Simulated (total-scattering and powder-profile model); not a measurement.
# Reading crystallite size from peak widths: RuSi

RuSi, cubic, space group P2₁3 (No. 198), a = 4.709 Å (computed by DFT). The lines were simulated for X-rays of 0.8266 Å with everything equal but the crystallites: large ones, ones of 12 nm and 5 nm, and ones with a microstrain of 0.4 %. The left panel shows the shape that the simulation gives one line, without its neighbours; the right one shows the widths of all lines.

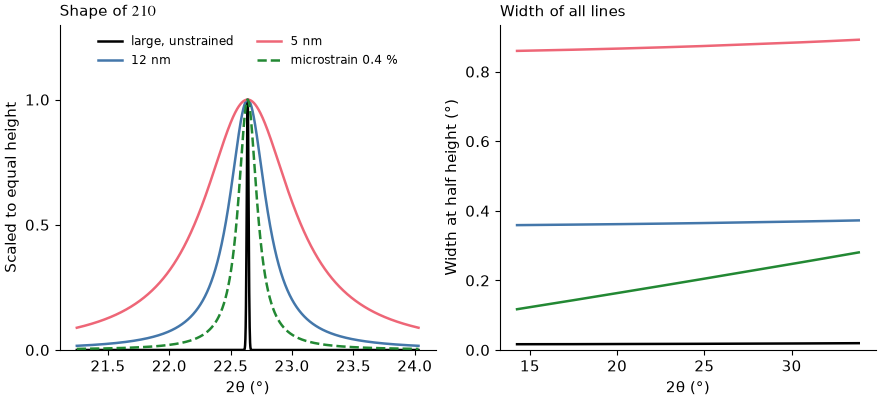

(210) at 22.6° is 0.018° wide for large, unstrained crystallites, which is the instrument's share, and 0.870° for crystallites of 5 nm. Scherrer's formula D = 0.9λ/(β cos θ), with the difference of 0.853° as β, gives 5.1 nm, close to the 5 nm put in. Microstrain, a spread of the lattice constants, broadens lines by 4ε tan θ and so acts most at high angles (0.117° to 0.281° wide over this range at 0.4 %), while the size broadens them by 1/cos θ, nearly evenly at low angles. That difference tells the two apart. The run says nothing on whether this crystal structure is the stable one.
